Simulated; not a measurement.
## Run report: W4N, geometry relaxation (part 1 of 2)

- system: W4N (slab, 5 atoms in the cell)
- method: DFT PBE, scalar-relativistic, plane waves, PAW, PAW set soft_1, no spin polarisation

The structure derives from an entry of the Crystallography Open Database. The input holds or restrains some coordinates.

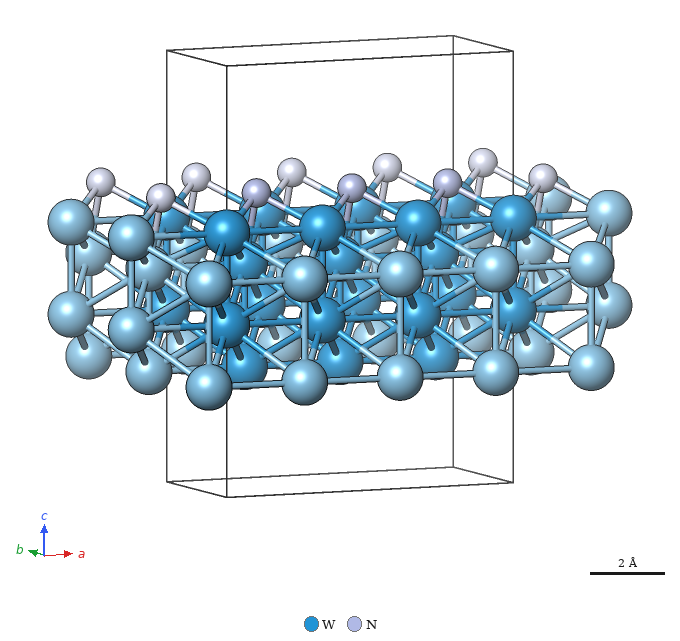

Figure 1. The structure as given in the input (ball-and-stick view of the 3 × 1 repeat of the cell, with the vacuum cut short, seen slightly off an axis; neighbours outside the cell are drawn fainter). Near neighbours in the crystal (not all of them lie inside the picture): W has 7 W at 2.84 to 2.85 Å; W has 11 W at 2.53 to 2.85 Å; W has 1 N at 2.18 Å and 11 W at 2.71 to 2.85 Å; W has 2 N at 2.08 Å and 7 W at 2.53 to 2.85 Å; N has 3 W at 2.08 to 2.18 Å.

Input file
```yaml
crystal:
  lattice:
    - [2.8547213224, 0.0, 0.0]
    - [0.0, 4.0371856109, 0.0]
    - [0.0, 0.0, 19.4570327374]
  atoms:
    - { symbol: W, position: [0.5, 0.5, 0.2055811929] }
    - { symbol: W, position: [0.0, 0.0, 0.2789408197] }
    - { symbol: W, position: [0.5, 0.5, 0.3513926691] }
    - { symbol: W, position: [0.0, 0.0, 0.4089540705] }
    - { symbol: "N", position: [0.5, 0.3, 0.4552098389] }
basis:
  ecutwfc: 420
kpoints:
  mp_grid: { grid: [9, 7, 1] }
hamiltonian:
  xc: pbe
  pseudopotentials: { kind: paw, paw: { folder: soft_1 } }
scf:
  occupations: { method: gaussian, width: 0.1 }
output:
  forces: true
  eigenvalues: true
relax:
  adjacent_minimum: "off"
  f_tol: 0.025
  max_steps: 16
  constraints: [{ sites: [0, 1, 2, 3] }, { sites: [4], fix: xy }]
efield:
  axis: 3
  dipole_correction: true
  ramp_width: 0.04
```

Machine: 2 threads of Intel Xeon (Sapphire Rapids), 32 GiB of memory available, shared host.

Launched with:
```bash
dft run input.yaml --threads 2 --pin off --max-ram 6144MiB --backend cpu --events-out ev --progress --plain --runs-dir out
```

Log
```
Engine: dft, x86_64-unknown-linux-gnu
Pseudopotentials: kind: paw
Pseudopotential: W, paw, valence charge 14, recommended cutoff 420 eV (normal), [file]
Pseudopotential: N, paw, valence charge 5, recommended cutoff 420 eV (normal), [file]
Functional definition: PBE
  parameter kappa = 0.804
  parameter beta = 0.06672455060314922
  exchange = pbe_x(kappa = kappa, mu = beta*pi^2/3)
  correlation = pbe_c(beta = beta)
Crystal: 5 atoms, lattice volume = 224.243 Å³
Basis set: ecut = 420 eV, 4409 PW (Γ), exchange–correlation on 40×54×270 points (8 copies of the dense FFT grid, shifted against one another)
Bands: 37, of which v1, the nominal top of the filled ones, is band 31 counted from 1 (30 counted from 0)
Symmetry: 2 space group operations
Space group: Pm (ITA 6), of the structure as read, at distance tolerance 6.1e-5 Å
k-points: 20 of 63 (time reversal used)
Non-local potential: W, projectors of the file, l = 0: 3, l = 1: 2, l = 2: 2, l = 3: 1
Non-local potential: N, projectors of the file, l = 0: 2, l = 1: 2, l = 2: 1
PAW form: soft (Blöchl's): semilocal exchange-correlation on the pseudo side does not see the compensation charge
PAW one-centre angular grid: W, 590 points (default); XC on 64 Gauss nodes
PAW one-centre angular grid: N, 110 points (default); XC on 64 Gauss nodes
Initial density: superposition of atomic densities (neutral atoms: chi_scale 0, normalization atom)
Initial wavefunctions: pseudopotential atomic-orbital guess
Functional: x = pbe(κ = 0.804, μ = 0.2195149727645171), c = pbe(β = 0.06672455060314922)
SCF iter   1: F=—  HF=-41926.657266 eV  |F-HF|=—  |Δ(HF+E_count)|=         —  Δρ=6.64e-2  dr2=5.38e1  ethr=3.10e-3  p=0.000 e·Å  D=2.47e-7 V/Å  ΔV_dip=-0.00 eV  dr2_dipole=1.49e1  V_vac-E_F(+/−)=7.48/7.48 eV  ⟨swp⟩=9.1  Hψ=3826  notcnv=0
efield: sawtooth ramp at fractional position 0.8104 (placed from the atoms, in the widest stretch of the axis that holds none; the zero of the levels goes with the place), width 0.0400; the density the first Hamiltonian is built on has a dipole p = 0.000 e·Å; the dipole correction subtracts the counter field D = 2.47e-7 V/Å, which shifts the + side's vacuum level by -0.00 eV against the − side's; the planar-averaged density in the ramp window peaks in size at 1.7e-6 e/Å³
preconditioner: auto → LDOS  [metal: Δε(μ)=0.052 eV  Ē_g=5.995 eV  σ=0.100 eV  W_gap=0.28  n_scr=30 (ndim 8)  ℏωp=13.4 eV  f_vac=0.579  D(μ)=3.34/eV (n_scr^D=16)  β→1.0]
SCF iter   2: F=—  HF=-41932.333819 eV  |F-HF|=—  |Δ(HF+E_count)|=    5.68e0  Δρ=9.19e-2  dr2=2.70e2  ethr=3.10e-3  p=-0.426 e·Å  D=-3.44e-1 V/Å  ΔV_dip=6.69 eV  dr2_dipole=1.31e2  V_vac-E_F(+/−)=5.63/-1.06 eV  ⟨swp⟩=10.2  Hψ=3341  notcnv=0  defer=35  recentre
SCF iter   3: F=—  HF=-41923.000878 eV  |F-HF|=—  |Δ(HF+E_count)|=    9.33e0  Δρ=3.06e-2  dr2=1.46e1  ethr=3.10e-3  p=-0.063 e·Å  D=-5.12e-2 V/Å  ΔV_dip=1.00 eV  dr2_dipole=4.79e0  V_vac-E_F(+/−)=6.70/5.72 eV  ⟨swp⟩=7.2  Hψ=2812  notcnv=0  defer=18
SCF iter   4: F=—  HF=-41922.208840 eV  |F-HF|=—  |Δ(HF+E_count)|=   7.92e-1  Δρ=9.52e-3  dr2=1.29e0  ethr=3.10e-3  p=0.026 e·Å  D=2.06e-2 V/Å  ΔV_dip=-0.40 eV  dr2_dipole=2.16e-1  V_vac-E_F(+/−)=6.13/6.52 eV  ⟨swp⟩=4.3  Hψ=1506  notcnv=0  defer=27
SCF iter   5: F=—  HF=-41922.132988 eV  |F-HF|=—  |Δ(HF+E_count)|=   7.59e-2  Δρ=5.98e-3  dr2=6.06e-1  ethr=2.11e-3  p=-0.065 e·Å  D=-5.22e-2 V/Å  ΔV_dip=1.02 eV  dr2_dipole=1.58e-1  V_vac-E_F(+/−)=5.93/4.92 eV  ⟨swp⟩=2.0  Hψ=864  notcnv=0  defer=26
SCF iter   6: F=—  HF=-41922.122519 eV  |F-HF|=—  |Δ(HF+E_count)|=   1.05e-2  Δρ=2.24e-3  dr2=2.09e-2  ethr=9.93e-4  p=-0.173 e·Å  D=-1.39e-1 V/Å  ΔV_dip=2.71 eV  dr2_dipole=2.18e-3  V_vac-E_F(+/−)=5.70/2.99 eV  ⟨swp⟩=2.5  Hψ=955  notcnv=0  defer=27
SCF iter   7: F=—  HF=-41922.117300 eV  |F-HF|=—  |Δ(HF+E_count)|=   5.22e-3  Δρ=1.07e-3  dr2=9.50e-3  ethr=3.42e-5  p=-0.139 e·Å  D=-1.12e-1 V/Å  ΔV_dip=2.18 eV  dr2_dipole=3.96e-4  V_vac-E_F(+/−)=5.73/3.56 eV  ⟨swp⟩=2.4  Hψ=1028  notcnv=0  defer=27
SCF iter   8: F=—  HF=-41922.117137 eV  |F-HF|=—  |Δ(HF+E_count)|=   1.64e-4  Δρ=4.75e-4  dr2=2.27e-3  ethr=1.56e-5  p=-0.102 e·Å  D=-8.27e-2 V/Å  ΔV_dip=1.61 eV  dr2_dipole=4.91e-4  V_vac-E_F(+/−)=5.76/4.15 eV  ⟨swp⟩=2.5  Hψ=1035  notcnv=0  defer=27
SCF iter   9: F=—  HF=-41922.117032 eV  |F-HF|=—  |Δ(HF+E_count)|=   1.04e-4  Δρ=1.90e-4  dr2=4.11e-4  ethr=3.72e-6  p=-0.102 e·Å  D=-8.23e-2 V/Å  ΔV_dip=1.60 eV  dr2_dipole=6.77e-5  V_vac-E_F(+/−)=5.75/4.15 eV  ⟨swp⟩=1.8  Hψ=909  notcnv=0  defer=27
SCF iter  10: F=-41922.117044 eV  HF=-41922.117037 eV  |F-HF|=6.70e-6  |Δ(HF+E_count)|=   5.25e-6  Δρ=4.84e-5  dr2=4.34e-6  ethr=2.56e-8  p=-0.104 e·Å  D=-8.36e-2 V/Å  ΔV_dip=1.63 eV  dr2_dipole=1.39e-7  V_vac-E_F(+/−)=5.75/4.13 eV  ⟨swp⟩=15.4  Hψ=4710  notcnv=0
SCF 1 converged in 10 iterations: F = -41922.117044 eV  dr2 = 4.34e-6
  greatest PAW one-centre occupation: 0.999 electrons in one spin orbital (limit 2), on the W atom at site 2 (counted from 0), in its partial waves of l = 0
relax step   1: F+E_penalty+E_count = -41922.11704413 eV  Δ(F+E_penalty+E_count) = +0.000e0 eV  max|allowed force component| = 2.827e0 eV/Å  Δτ_max = 0.0000 Å  (10 SCF iters, dr2 threshold 1.56e-5 eV, accepted)
Initial density: handed on by an earlier stage of this run
Initial wavefunctions: those handed on with the density
iter 1 solved again at ethr=7.30e-4 eV; its pass at ethr=3.10e-3 eV (dr2=4.45e-1 eV) is discarded
SCF iter   1: F=—  HF=-41922.490579 eV  |F-HF|=—  |Δ(HF+E_count)|=         —  Δρ=9.37e-3  dr2=3.74e-1  ethr=7.30e-4  p=-0.104 e·Å  D=-8.36e-2 V/Å  ΔV_dip=1.63 eV  dr2_dipole=1.20e-1  V_vac-E_F(+/−)=5.71/4.08 eV  ⟨swp⟩=1.9  Hψ=2738  notcnv=0  defer=24
efield: sawtooth ramp at fractional position 0.8104 (handed on by an earlier solve), width 0.0400; the density the first Hamiltonian is built on has a dipole p = -0.104 e·Å; the dipole correction subtracts the counter field D = -8.36e-2 V/Å, which shifts the + side's vacuum level by +1.63 eV against the − side's; the planar-averaged density in the ramp window peaks in size at 2.9e-6 e/Å³
preconditioner: auto → LDOS  [metal: Δε(μ)=0.024 eV  Ē_g=5.350 eV  σ=0.100 eV  W_gap=0.14  n_scr=30 (ndim 8)  ℏωp=13.4 eV  f_vac=0.596  D(μ)=6.20/eV (n_scr^D=36)  β→1.0]
SCF iter   2: F=—  HF=-41922.447079 eV  |F-HF|=—  |Δ(HF+E_count)|=   4.35e-2  Δρ=7.41e-3  dr2=1.75e-1  ethr=6.13e-4  p=-0.056 e·Å  D=-4.49e-2 V/Å  ΔV_dip=0.87 eV  dr2_dipole=1.40e-2  V_vac-E_F(+/−)=4.99/4.11 eV  ⟨swp⟩=3.0  Hψ=1416  notcnv=0  defer=24
SCF iter   3: F=—  HF=-41922.419897 eV  |F-HF|=—  |Δ(HF+E_count)|=   2.72e-2  Δρ=1.37e-3  dr2=9.39e-3  ethr=2.87e-4  p=-0.066 e·Å  D=-5.31e-2 V/Å  ΔV_dip=1.03 eV  dr2_dipole=2.48e-3  V_vac-E_F(+/−)=5.16/4.12 eV  ⟨swp⟩=2.0  Hψ=1182  notcnv=0  defer=24
SCF iter   4: F=—  HF=-41922.418023 eV  |F-HF|=—  |Δ(HF+E_count)|=   1.87e-3  Δρ=4.32e-4  dr2=1.14e-3  ethr=1.54e-5  p=-0.061 e·Å  D=-4.93e-2 V/Å  ΔV_dip=0.96 eV  dr2_dipole=1.33e-4  V_vac-E_F(+/−)=5.09/4.13 eV  ⟨swp⟩=3.3  Hψ=1546  notcnv=0  defer=25
SCF iter   5: F=—  HF=-41922.417912 eV  |F-HF|=—  |Δ(HF+E_count)|=   1.11e-4  Δρ=2.25e-4  dr2=2.28e-4  ethr=1.87e-6  p=-0.060 e·Å  D=-4.86e-2 V/Å  ΔV_dip=0.95 eV  dr2_dipole=2.21e-5  V_vac-E_F(+/−)=5.08/4.13 eV  ⟨swp⟩=2.5  Hψ=1196  notcnv=0  defer=25
SCF iter   6: F=-41922.417939 eV  HF=-41922.417944 eV  |F-HF|=4.97e-6  |Δ(HF+E_count)|=   3.15e-5  Δρ=8.81e-5  dr2=2.57e-5  ethr=1.64e-7  p=-0.060 e·Å  D=-4.82e-2 V/Å  ΔV_dip=0.94 eV  dr2_dipole=1.70e-6  V_vac-E_F(+/−)=5.07/4.13 eV  ⟨swp⟩=12.3  Hψ=3885  notcnv=0
SCF 2 converged in 6 iterations: F = -41922.417939 eV  dr2 = 2.57e-5
relax step   2: F+E_penalty+E_count = -41922.41793893 eV  Δ(F+E_penalty+E_count) = -3.009e-1 eV  max|allowed force component| = 4.112e-1 eV/Å  Δτ_max = 0.1745 Å  (6 SCF iters, dr2 threshold 1.00e-4 eV, accepted)
SCF iter   1: F=—  HF=-41922.424296 eV  |F-HF|=—  |Δ(HF+E_count)|=         —  Δρ=1.40e-3  dr2=1.18e-2  ethr=1.22e-4  p=-0.060 e·Å  D=-4.82e-2 V/Å  ΔV_dip=0.94 eV  dr2_dipole=4.59e-3  V_vac-E_F(+/−)=5.06/4.12 eV  ⟨swp⟩=2.0  Hψ=1451  notcnv=0  defer=22
efield: sawtooth ramp at fractional position 0.8104 (handed on by an earlier solve), width 0.0400; the density the first Hamiltonian is built on has a dipole p = -0.060 e·Å; the dipole correction subtracts the counter field D = -4.82e-2 V/Å, which shifts the + side's vacuum level by +0.94 eV against the − side's; the planar-averaged density in the ramp window peaks in size at 2.2e-6 e/Å³
preconditioner: auto → LDOS  [metal: Δε(μ)=0.020 eV  Ē_g=5.360 eV  σ=0.100 eV  W_gap=0.11  n_scr=30 (ndim 8)  ℏωp=13.4 eV  f_vac=0.597  D(μ)=6.14/eV (n_scr^D=36)  β→1.0]
SCF iter   2: F=—  HF=-41922.423331 eV  |F-HF|=—  |Δ(HF+E_count)|=   9.65e-4  Δρ=1.16e-3  dr2=4.96e-3  ethr=1.94e-5  p=-0.053 e·Å  D=-4.29e-2 V/Å  ΔV_dip=0.84 eV  dr2_dipole=4.06e-4  V_vac-E_F(+/−)=4.96/4.13 eV  ⟨swp⟩=2.0  Hψ=1186  notcnv=0  defer=24
SCF iter   3: F=—  HF=-41922.422623 eV  |F-HF|=—  |Δ(HF+E_count)|=   7.07e-4  Δρ=3.31e-4  dr2=4.50e-4  ethr=8.13e-6  p=-0.055 e·Å  D=-4.40e-2 V/Å  ΔV_dip=0.86 eV  dr2_dipole=1.17e-4  V_vac-E_F(+/−)=4.99/4.13 eV  ⟨swp⟩=3.2  Hψ=1305  notcnv=0  defer=24
SCF iter   4: F=—  HF=-41922.422563 eV  |F-HF|=—  |Δ(HF+E_count)|=   6.03e-5  Δρ=1.15e-4  dr2=6.65e-5  ethr=7.38e-7  p=-0.054 e·Å  D=-4.32e-2 V/Å  ΔV_dip=0.84 eV  dr2_dipole=1.48e-5  V_vac-E_F(+/−)=4.97/4.13 eV  ⟨swp⟩=2.8  Hψ=1279  notcnv=0  defer=24
SCF iter   5: F=—  HF=-41922.422573 eV  |F-HF|=—  |Δ(HF+E_count)|=   1.02e-5  Δρ=5.66e-5  dr2=1.36e-5  ethr=1.09e-7  p=-0.053 e·Å  D=-4.30e-2 V/Å  ΔV_dip=0.84 eV  dr2_dipole=1.23e-6  V_vac-E_F(+/−)=4.97/4.13 eV  ⟨swp⟩=2.2  Hψ=994  notcnv=0  defer=24
SCF iter   6: F=-41922.422580 eV  HF=-41922.422580 eV  |F-HF|=6.37e-7  |Δ(HF+E_count)|=   6.34e-6  Δρ=1.67e-5  dr2=8.45e-7  ethr=1.73e-8  p=-0.053 e·Å  D=-4.29e-2 V/Å  ΔV_dip=0.83 eV  dr2_dipole=5.91e-11  V_vac-E_F(+/−)=4.97/4.13 eV  ⟨swp⟩=11.6  Hψ=3382  notcnv=0
SCF 3 converged in 6 iterations: F = -41922.422580 eV  dr2 = 8.45e-7
relax step   3: F+E_penalty+E_count = -41922.42258027 eV  Δ(F+E_penalty+E_count) = -4.641e-3 eV  max|allowed force component| = 3.823e-2 eV/Å  Δτ_max = 0.0246 Å  (6 SCF iters, dr2 threshold 1.06e-5 eV, accepted)
SCF iter   1: F=—  HF=-41922.422561 eV  |F-HF|=—  |Δ(HF+E_count)|=         —  Δρ=1.13e-4  dr2=8.16e-5  ethr=1.33e-6  p=-0.053 e·Å  D=-4.29e-2 V/Å  ΔV_dip=0.83 eV  dr2_dipole=3.12e-5  V_vac-E_F(+/−)=4.97/4.13 eV  ⟨swp⟩=2.0  Hψ=1340  notcnv=0
efield: sawtooth ramp at fractional position 0.8104 (handed on by an earlier solve), width 0.0400; the density the first Hamiltonian is built on has a dipole p = -0.053 e·Å; the dipole correction subtracts the counter field D = -4.29e-2 V/Å, which shifts the + side's vacuum level by +0.83 eV against the − side's; the planar-averaged density in the ramp window peaks in size at 1.6e-6 e/Å³
preconditioner: auto → LDOS  [metal: Δε(μ)=0.019 eV  Ē_g=5.357 eV  σ=0.100 eV  W_gap=0.10  n_scr=30 (ndim 8)  ℏωp=13.4 eV  f_vac=0.597  D(μ)=6.10/eV (n_scr^D=32)  β→1.0]
SCF iter   2: F=—  HF=-41922.422624 eV  |F-HF|=—  |Δ(HF+E_count)|=   6.27e-5  Δρ=9.20e-5  dr2=3.15e-5  ethr=1.34e-7  p=-0.054 e·Å  D=-4.33e-2 V/Å  ΔV_dip=0.84 eV  dr2_dipole=2.73e-6  V_vac-E_F(+/−)=4.98/4.13 eV  ⟨swp⟩=2.0  Hψ=1188  notcnv=0
SCF iter   3: F=—  HF=-41922.422620 eV  |F-HF|=—  |Δ(HF+E_count)|=   4.37e-6  Δρ=2.52e-5  dr2=2.97e-6  ethr=5.16e-8  p=-0.054 e·Å  D=-4.32e-2 V/Å  ΔV_dip=0.84 eV  dr2_dipole=7.35e-7  V_vac-E_F(+/−)=4.97/4.13 eV  ⟨swp⟩=3.4  Hψ=1400  notcnv=0
SCF iter   4: F=—  HF=-41922.422620 eV  |F-HF|=—  |Δ(HF+E_count)|=   1.78e-7  Δρ=8.15e-6  dr2=3.08e-7  ethr=4.87e-9  p=-0.054 e·Å  D=-4.33e-2 V/Å  ΔV_dip=0.84 eV  dr2_dipole=9.31e-8  V_vac-E_F(+/−)=4.97/4.13 eV  ⟨swp⟩=2.4  Hψ=1170  notcnv=0
SCF iter   5: F=-41922.422620 eV  HF=-41922.422620 eV  |F-HF|=1.55e-7  |Δ(HF+E_count)|=   2.48e-7  Δρ=3.52e-6  dr2=5.58e-8  ethr=1.64e-10  p=-0.054 e·Å  D=-4.33e-2 V/Å  ΔV_dip=0.84 eV  dr2_dipole=8.53e-9  V_vac-E_F(+/−)=4.97/4.13 eV  ⟨swp⟩=9.2  Hψ=3334  notcnv=0
SCF 4 converged in 5 iterations: F = -41922.422620 eV  dr2 = 5.58e-8
relax step   4: F+E_penalty+E_count = -41922.42262016 eV  Δ(F+E_penalty+E_count) = -3.989e-5 eV  max|allowed force component| = 4.555e-4 eV/Å  Δτ_max = 0.0020 Å  (5 SCF iters, accepted)
```

Run time: the PBE relaxation behind this (5 atoms in its input) took 26 s of wall time on 2 threads of Intel Xeon Platinum 8488C (Sapphire Rapids). The machine was shared with other jobs. The program was a development build.
